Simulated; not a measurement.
Molecular dynamics, with input and output: C$_{2}$H$_{3}$ClGe (part 1 of 2)

The run: molecular dynamics of C$_{2}$H$_{3}$ClGe, SMILES Cl[C]1=[CH][GeH2]1. Method and program: RKS r2SCAN-d3bjatm/def2-SVP.

The geometry comes from this level: PBE0-D4/def2-TZVP. Figures and captions count atoms from 1; the log counts them from 0 in places.

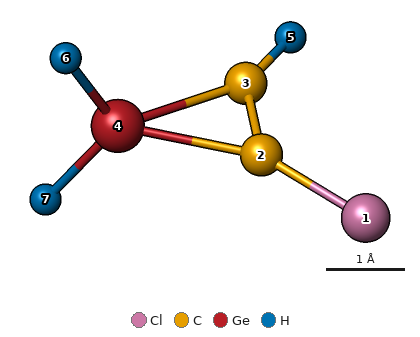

*The input geometry (ball-and-stick view, seen at a tilt; atoms are numbered from 1 in the order of the input). Sticks mark near contacts.*

Bond lengths as drawn: C–C 1.32 Å, C–Cl 1.70 Å, C–Ge 1.90 to 1.92 Å, C–H 1.08 Å and Ge–H 1.53 Å.

Key numbers

```csv
quantity,value
outcome,finished
mean temperature over the second half,151 K
trajectory,"30 steps, 60 fs"
ensemble,nvt_nose_hoover
temperature in the input,300 K
time step,2 fs
potential energy (last step),−71146.3248 eV
mean-field energy (last step),−71146.2815 eV
dispersion energy (last step),−0.0433 eV
SCF solution under orbital rotations (last step),stable
largest force (length of the vector) (last step),1.650 eV/Å
dipole moment (last step),2.02 D
hardware,"2 threads of Arm Neoverse V1, 23 GiB of memory available, shared host"
wall time,1.7 min (CPU time 3.3 min)
peak memory,0.38 GiB
```

Remarks

So short a trajectory is not equilibrated. The temperature stays far from the 300 K of the thermostat over the second half: the run isn't equilibrated.

Input
```yaml
crystal:
  periodic: [false, false, false]
  atoms:
    - {symbol: Cl, position_ang: [-1.274080, -2.137499, 0.873293]}
    - {symbol: C, position_ang: [-0.377436, -0.799093, 0.321178]}
    - {symbol: C, position_ang: [0.900651, -0.493587, 0.210849]}
    - {symbol: Ge, position_ang: [-0.208209, 0.948993, -0.414589]}
    - {symbol: H, position_ang: [1.862078, -0.945941, 0.415944]}
    - {symbol: H, position_ang: [-0.438249, 2.181820, 0.463347]}
    - {symbol: H, position_ang: [-0.403455, 1.177107, -1.915721]}
basis:
  gaussian: {orbitals: def2-SVP}
hamiltonian: {xc: {name: r2SCAN}, dispersion: d3bjatm}
md: {timestep: 2 fs, n_steps: 30, ensemble: nvt_nose_hoover, temperature: 300, initial_velocities: maxwell_boltzmann, seed: 210}
```

Run as:
```bash
dft run in.yaml --threads 2 --pin off --events-out ev --progress --plain --max-ram 4352MiB
```

The program's output
```
Functional definition: r2SCAN
  name "r2SCAN"
  cite "Furness, Kaplan, Ning, Perdew & Sun, J. Phys. Chem. Lett. 11, 8208 (2020) doi:10.1021/acs.jpclett.0c02405"
  cite "Furness, Kaplan, Ning, Perdew & Sun, J. Phys. Chem. Lett. 11, 9248 (2020) doi:10.1021/acs.jpclett.0c03077"
  parent r2scan
  parameter k0 = 0.174
  parameter k1 = 0.065
  parameter a1 = 4.9479
  exchange = r2scan_x(k0 = k0, k1 = k1, a1 = a1)
  correlation = r2scan_c
1036 factors; their error is unknown
mean field evaluation 1: about -71138.5188 eV, gradient 5.6e1 eV
mean field evaluation 2: about -71115.7754 eV, gradient 1.0e2 eV
mean field evaluation 4: about -71146.2445 eV, gradient 7.5e0 eV
mean field evaluation 8: about -71146.4321 eV, gradient 2.1e-1 eV
mean field evaluation 16: about -71146.3668 eV, gradient 1.1e-4 eV
mean field -71146.36679139 eV, -2614.5807548441 hartree, gradient 2.3e-5 eV, S^2 0.000000; 0 other end points of the search recorded, 0 dependent functions left out
the calculation of the forces begins
reference -71146.36679993 eV, -2614.5807551579 hartree; 32, 32 occupied and 61, 61 virtual orbitals, 1036 factors
md step     0: t =     0.00 fs  T =   300.0 K  F+E_penalty+E_count = -71146.41025690 eV  E_kin = 0.193890 eV  conserved = -71146.21636690 eV  (31 SCF iters)
these checks for a lower state are left out or cut short: starts, cluster_reference, orbital_swaps, neighbouring_geometries, increment
1036 factors; their error is unknown
mean field -71146.35204727 eV, -2614.5802130076 hartree, gradient 1.1e-5 eV, S^2 0.000000; 0 other end points of the search recorded, 0 dependent functions left out
the calculation of the forces begins
reference -71146.35205580 eV, -2614.5802133210 hartree; 32, 32 occupied and 61, 61 virtual orbitals, 1036 factors
md step     1: t =     2.00 fs  T =   278.4 K  F+E_penalty+E_count = -71146.39542427 eV  E_kin = 0.179937 eV  conserved = -71146.21548901 eV  (31 SCF iters, 3 dispersion substeps)
[... from here on the SCF iterations and repeated set-up lines of each step are left out, up to the last step ...]
md step     2: t =     4.00 fs  T =   217.3 K  F+E_penalty+E_count = -71146.35267315 eV  E_kin = 0.140437 eV  conserved = -71146.21224961 eV  (31 SCF iters, 3 dispersion substeps)
md step     3: t =     6.00 fs  T =   178.2 K  F+E_penalty+E_count = -71146.32753942 eV  E_kin = 0.115183 eV  conserved = -71146.21240597 eV  (33 SCF iters, 3 dispersion substeps)
md step     4: t =     8.00 fs  T =   161.4 K  F+E_penalty+E_count = -71146.31868250 eV  E_kin = 0.104302 eV  conserved = -71146.21449672 eV  (33 SCF iters, 3 dispersion substeps)
md step     5: t =    10.00 fs  T =   139.7 K  F+E_penalty+E_count = -71146.30225021 eV  E_kin = 0.090307 eV  conserved = -71146.21215391 eV  (32 SCF iters, 3 dispersion substeps)
md step     6: t =    12.00 fs  T =   142.6 K  F+E_penalty+E_count = -71146.30503156 eV  E_kin = 0.092150 eV  conserved = -71146.21322032 eV  (32 SCF iters, 3 dispersion substeps)
md step     7: t =    14.00 fs  T =   156.0 K  F+E_penalty+E_count = -71146.31508609 eV  E_kin = 0.100834 eV  conserved = -71146.21476739 eV  (33 SCF iters, 3 dispersion substeps)
md step     8: t =    16.00 fs  T =   151.6 K  F+E_penalty+E_count = -71146.31120562 eV  E_kin = 0.098003 eV  conserved = -71146.21393828 eV  (32 SCF iters, 3 dispersion substeps)
md step     9: t =    18.00 fs  T =   139.4 K  F+E_penalty+E_count = -71146.30198473 eV  E_kin = 0.090081 eV  conserved = -71146.21288552 eV  (33 SCF iters, 3 dispersion substeps)
md step    10: t =    20.00 fs  T =   144.1 K  F+E_penalty+E_count = -71146.30412349 eV  E_kin = 0.093111 eV  conserved = -71146.21227532 eV  (33 SCF iters, 3 dispersion substeps)
md step    11: t =    22.00 fs  T =   162.5 K  F+E_penalty+E_count = -71146.31924490 eV  E_kin = 0.105043 eV  conserved = -71146.21581030 eV  (33 SCF iters, 3 dispersion substeps)
md step    12: t =    24.00 fs  T =   144.7 K  F+E_penalty+E_count = -71146.30529503 eV  E_kin = 0.093499 eV  conserved = -71146.21378773 eV  (33 SCF iters, 3 dispersion substeps)
md step    13: t =    26.00 fs  T =   123.9 K  F+E_penalty+E_count = -71146.28886819 eV  E_kin = 0.080073 eV  conserved = -71146.21116110 eV  (34 SCF iters, 3 dispersion substeps)
md step    14: t =    28.00 fs  T =   147.0 K  F+E_penalty+E_count = -71146.30543760 eV  E_kin = 0.095021 eV  conserved = -71146.21320264 eV  (33 SCF iters, 3 dispersion substeps)
md step    15: t =    30.00 fs  T =   182.5 K  F+E_penalty+E_count = -71146.32987426 eV  E_kin = 0.117941 eV  conserved = -71146.21527538 eV  (32 SCF iters, 3 dispersion substeps)
md step    16: t =    32.00 fs  T =   179.7 K  F+E_penalty+E_count = -71146.32776082 eV  E_kin = 0.116110 eV  conserved = -71146.21564629 eV  (33 SCF iters, 3 dispersion substeps)
md step    17: t =    34.00 fs  T =   137.9 K  F+E_penalty+E_count = -71146.29680523 eV  E_kin = 0.089102 eV  conserved = -71146.21230648 eV  (32 SCF iters, 3 dispersion substeps)
md step    18: t =    36.00 fs  T =   110.6 K  F+E_penalty+E_count = -71146.27988197 eV  E_kin = 0.071487 eV  conserved = -71146.21351298 eV  (32 SCF iters, 3 dispersion substeps)
md step    19: t =    38.00 fs  T =    86.0 K  F+E_penalty+E_count = -71146.26413412 eV  E_kin = 0.055591 eV  conserved = -71146.21410145 eV  (30 SCF iters, 3 dispersion substeps)
md step    20: t =    40.00 fs  T =    58.2 K  F+E_penalty+E_count = -71146.24348481 eV  E_kin = 0.037595 eV  conserved = -71146.21180025 eV  (33 SCF iters, 3 dispersion substeps)
md step    21: t =    42.00 fs  T =    66.1 K  F+E_penalty+E_count = -71146.24834438 eV  E_kin = 0.042692 eV  conserved = -71146.21189523 eV  (33 SCF iters, 3 dispersion substeps)
md step    22: t =    44.00 fs  T =   109.7 K  F+E_penalty+E_count = -71146.27784241 eV  E_kin = 0.070906 eV  conserved = -71146.21368943 eV  (33 SCF iters, 3 dispersion substeps)
md step    23: t =    46.00 fs  T =   151.0 K  F+E_penalty+E_count = -71146.30501839 eV  E_kin = 0.097560 eV  conserved = -71146.21501516 eV  (31 SCF iters, 3 dispersion substeps)
md step    24: t =    48.00 fs  T =   166.3 K  F+E_penalty+E_count = -71146.31129633 eV  E_kin = 0.107469 eV  conserved = -71146.21241042 eV  (32 SCF iters, 3 dispersion substeps)
md step    25: t =    50.00 fs  T =   193.5 K  F+E_penalty+E_count = -71146.32823109 eV  E_kin = 0.125033 eV  conserved = -71146.21299476 eV  (32 SCF iters, 3 dispersion substeps)
md step    26: t =    52.00 fs  T =   222.5 K  F+E_penalty+E_count = -71146.34797572 eV  E_kin = 0.143814 eV  conserved = -71146.21541025 eV  (32 SCF iters, 3 dispersion substeps)
md step    27: t =    54.00 fs  T =   210.8 K  F+E_penalty+E_count = -71146.33752846 eV  E_kin = 0.136239 eV  conserved = -71146.21409350 eV  (31 SCF iters, 3 dispersion substeps)
md step    28: t =    56.00 fs  T =   179.6 K  F+E_penalty+E_count = -71146.31390620 eV  E_kin = 0.116068 eV  conserved = -71146.21208526 eV  (32 SCF iters, 3 dispersion substeps)
md step    29: t =    58.00 fs  T =   172.5 K  F+E_penalty+E_count = -71146.30715462 eV  E_kin = 0.111505 eV  conserved = -71146.21124395 eV  (33 SCF iters, 3 dispersion substeps)
these checks for a lower state are left out or cut short: starts, cluster_reference, orbital_swaps, neighbouring_geometries, increment
1036 factors; their error is unknown
mean field -71146.28150770 eV, -2614.5776207264 hartree, gradient 1.1e-5 eV, S^2 0.000000; 0 other end points of the search recorded, 0 dependent functions left out
the calculation of the forces begins
reference -71146.28151626 eV, -2614.5776210409 hartree; 32, 32 occupied and 61, 61 virtual orbitals, 1036 factors
1036 factors; their error is unknown
mean field evaluation 256: about -71146.3089 eV, gradient 3.6e0 eV
mean field -71146.28150770 eV, -2614.5776207264 hartree, gradient 1.4e-5 eV, S^2 0.000000; 1 other end points of the search recorded, 0 dependent functions left out
the calculation of the forces begins
reference -71146.28151626 eV, -2614.5776210409 hartree; 32, 32 occupied and 61, 61 virtual orbitals, 1036 factors
md step    30: t =    60.00 fs  T =   196.3 K  F+E_penalty+E_count = -71146.32477255 eV  E_kin = 0.126855 eV  conserved = -71146.21497421 eV  (29 SCF iters, 3 dispersion substeps)
```

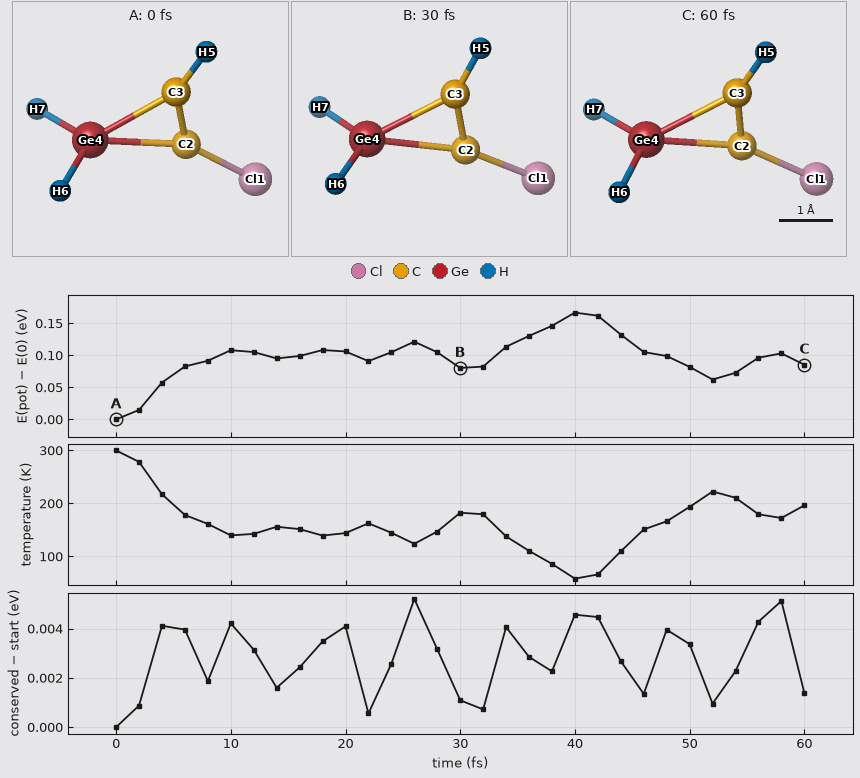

*Frames of the molecular dynamics (ball-and-stick, seen at a tilt) above the curves, on which the letters mark them.*

The trajectory kept here has 31 frames over 60 fs. The temperature starts at 300 K, ranges from 58 to 300 K and averages 151 K over the second half. The potential energy ends 0.085 eV above its first value. The conserved quantity stays within 0.0052 eV. After an unweighted best fit of the last frame on the first, the root-mean-square displacement is 0.04 Å.

```
Total energy: -71146.32478111 eV, -2614.5792109946 hartree
Atom 0 at    -1.271686    -2.192933     0.899468 Å, force    -0.085360     0.512210    -0.234350 eV/Å
Atom 1 at    -0.419772    -0.770232     0.298753 Å, force    -0.746728    -1.228427     0.512411 eV/Å
Atom 2 at     0.871902    -0.557776     0.233216 Å, force     0.314424     1.491674    -0.632453 eV/Å
Atom 3 at    -0.197079     0.982093    -0.428024 Å, force     0.278431    -0.557652     0.361887 eV/Å
Atom 4 at     1.850279    -0.973513     0.436001 Å, force     0.198607    -0.275431     0.113856 eV/Å
Atom 5 at    -0.453484     2.173370     0.497152 Å, force     0.025123     0.025583    -0.061315 eV/Å
Atom 6 at    -0.415545     1.198623    -1.921423 Å, force     0.015502     0.032043    -0.060036 eV/Å
Dipole moment:     0.213259     0.333880    -0.139165 e Å
```

Trajectory as extended XYZ (Å, eV, eV/Å), 28 of the 31 frames kept, from step=0 to step=30
```
7
Properties=species:S:1:pos:R:3:forces:R:3 step=0 time_fs=0.0 energy=-71146.41026 temperature=300.0
Cl   -1.2741   -2.1375    0.8733   -0.2238  -0.3113   0.1282
C    -0.3774   -0.7991    0.3212   -0.5055   0.0151  -0.0138
C     0.9007   -0.4936    0.2108    0.3988   0.2588  -0.1035
Ge   -0.2082    0.9490   -0.4146   -0.0685   0.2112  -0.0902
H     1.8621   -0.9459    0.4159    0.3770  -0.1544   0.0707
H    -0.4382    2.1818    0.4633    0.0110  -0.0096   0.0047
H    -0.4035    1.1771   -1.9157    0.0110  -0.0099   0.0039
7
Properties=species:S:1:pos:R:3:forces:R:3 step=1 time_fs=2.0 energy=-71146.39542 temperature=278.4
Cl   -1.2730   -2.1434    0.8737   -0.2567  -0.3266   0.1637
C    -0.3860   -0.7989    0.3343    0.1502   0.3991  -0.2572
C     0.9057   -0.4985    0.2124   -0.1098  -0.0879   0.0636
Ge   -0.2074    0.9528   -0.4178   -0.0904   0.3818   0.3460
H     1.8421   -1.0160    0.4399    0.1331   0.1425  -0.0747
H    -0.4452    2.2145    0.4815    0.1174  -0.4550  -0.3172
H    -0.4277    1.2021   -1.9179    0.0561  -0.0540   0.0758
7
Properties=species:S:1:pos:R:3:forces:R:3 step=2 time_fs=4.0 energy=-71146.35267 temperature=217.3
Cl   -1.2722   -2.1497    0.8743   -0.2755  -0.3137   0.1845
C    -0.3941   -0.7975    0.3465    0.7219   0.6840  -0.4641
C     0.9104   -0.5037    0.2143   -0.4178  -0.4948   0.2629
Ge   -0.2067    0.9569   -0.4208   -0.0719   0.3048   0.5934
H     1.8271   -1.0806    0.4611   -0.2187   0.5216  -0.2522
H    -0.4476    2.2298    0.4874    0.1673  -0.6059  -0.4241
H    -0.4498    1.2250   -1.9171    0.0947  -0.0960   0.0995
7
Properties=species:S:1:pos:R:3:forces:R:3 step=3 time_fs=6.0 energy=-71146.32754 temperature=178.2
Cl   -1.2718   -2.1564    0.8752   -0.2646  -0.2487   0.1814
C    -0.3998   -0.7939    0.3573    1.0516   0.7990  -0.5985
C     0.9138   -0.5104    0.2169   -0.9410  -0.5451   0.3111
Ge   -0.2060    0.9611   -0.4235    0.0079  -0.0426   0.6404
H     1.8039   -1.1252    0.4725   -0.1285   0.6082  -0.3010
H    -0.4437    2.2219    0.4772    0.1546  -0.4363  -0.2912
H    -0.4682    1.2442   -1.9125    0.1200  -0.1345   0.0577
7
Properties=species:S:1:pos:R:3:forces:R:3 step=4 time_fs=8.0 energy=-71146.31868 temperature=161.4
Cl   -1.2716   -2.1633    0.8762   -0.2187  -0.1221   0.1522
C    -0.4022   -0.7877    0.3661    1.0243   0.7025  -0.6334
C     0.9141   -0.5190    0.2206   -1.5230  -0.1651   0.1762
Ge   -0.2053    0.9653   -0.4259    0.1431  -0.6039   0.4955
H     1.7756   -1.1465    0.4725    0.3571   0.3479  -0.2063
H    -0.4338    2.1972    0.4557    0.0877   0.0077   0.0470
H    -0.4821    1.2583   -1.9057    0.1293  -0.1670  -0.0312
7
Properties=species:S:1:pos:R:3:forces:R:3 step=6 time_fs=12.0 energy=-71146.30503 temperature=142.6
Cl   -1.2718   -2.1773    0.8786   -0.0721   0.2382   0.0513
C    -0.3985   -0.7695    0.3780   -0.2330  -0.0617  -0.3889
C     0.9002   -0.5362    0.2290   -0.4445   0.3452  -0.0743
Ge   -0.2037    0.9725   -0.4299    0.3313  -1.2586   0.2177
H     1.7721   -1.1579    0.4518    0.3219   0.2858  -0.1790
H    -0.4071    2.1680    0.4327   -0.0189   0.6486   0.5235
H    -0.4951    1.2664   -1.8990    0.1153  -0.1975  -0.1503
```
